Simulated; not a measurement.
# HgS: simulated valence spectra at two photon energies

HgS, trigonal, space group P3₂21 (No. 154); a = 4.145 Å and c = 9.496 Å. Calculated with the PBE functional (a plane-wave cutoff of 420 eV and 6 × 6 × 4 k-points); the density of states was taken on 12 × 12 × 6 k-points. Each shell's density of states is weighted with its atomic cross section and its angular factor (linearly polarised light, analyser at 0°) and broadened (Gaussian of 0.35 eV, Lorentzian of 0.1 eV growing by 0.05 eV per eV of depth).

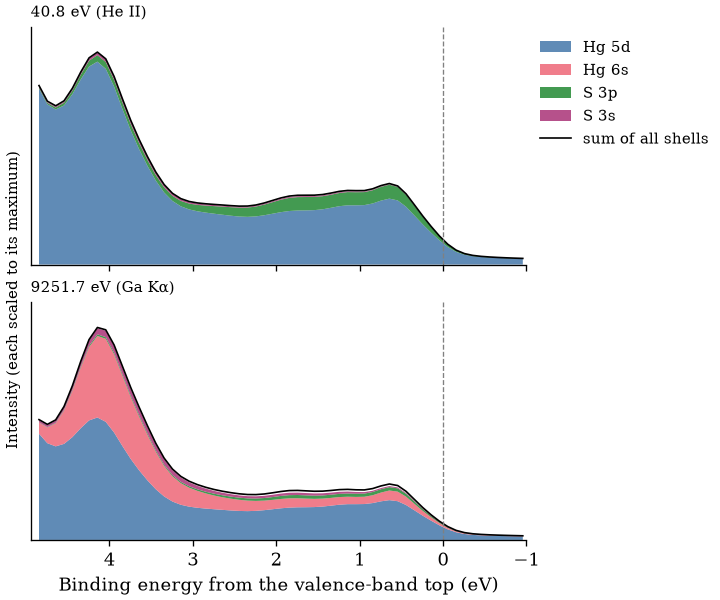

At 40.8 eV the plotted intensity is mostly Hg 5d (89 %). At 9251.7 eV the plotted intensity is mostly Hg 5d (64 %) with Hg 6s (28 %). The share of Hg 6s grows the most on going to the higher photon energy. Between 40.8 and 9251.7 eV the cross section per electron falls by a factor of 130000 for Hg 5d and of 1200 for Hg 6s. Other strong lines lie outside the plot: Hg 5d at 6.0 eV and S 3s at 12.5 eV (with 9251.7 eV photons). Measured levels of such inner shells lie deeper. Spin–orbit coupling, left out here, splits the Hg 5d line. With the lifetime broadening chosen here, their tails reach into the plot and count in the shares.

Measured spectra hold satellites and a background too, and their peaks are shifted by self-energy effects. Spin–orbit coupling is left out; it splits the Hg 5d level in two, over 1 eV apart.

Measured cost: 62 s on 2 threads of Arm Neoverse V2, shared host (SCF, bands and DOS, PBE, HgS, 6 atoms, k-mesh 6×6×4, cutoff 420 eV, dense mesh 12×12×6).
